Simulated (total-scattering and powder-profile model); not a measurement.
# What X-rays and neutrons weigh differently in NiP₂O₆

NiP₂O₆, monoclinic, space group C2/c (No. 15); a = 11.606 Å, b = 8.198 Å, c = 9.841 Å and β = 118.5° (computed by DFT). Both functions were computed from this structure, cut at Q = 20 Å⁻¹.

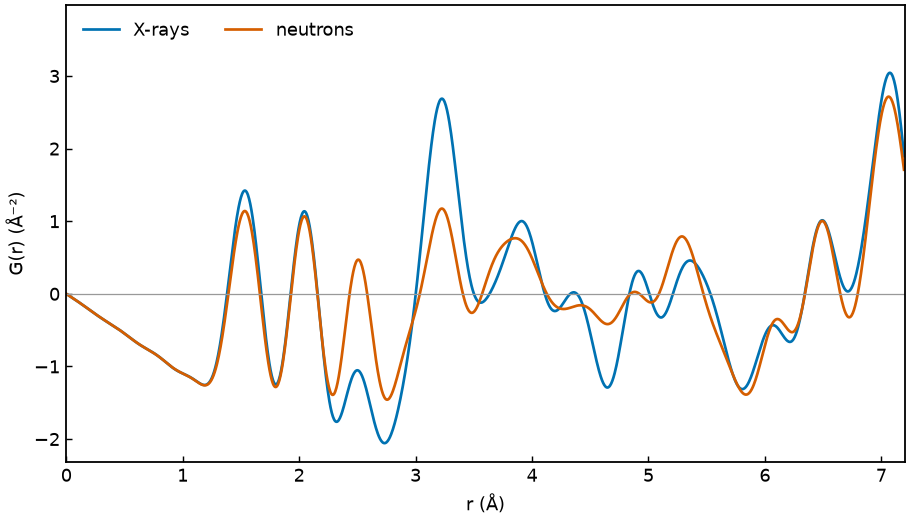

Every pair of atoms contributes at the same distance to both curves, but not with the same weight, since it counts by the product of what both atoms scatter. Ni–Ni pairs, nearest at 3.18 Å, have a weight of 5.65 with X-rays and 2.80 with neutrons (1 would be a pair of average scatterers). X-rays weigh atoms by their electrons (Ni 28, P 15 and O 8), neutrons by nuclear scattering lengths (Ni 10.3 fm, P 5.1 fm and O 5.8 fm). The run says nothing on whether this crystal structure is the stable one.
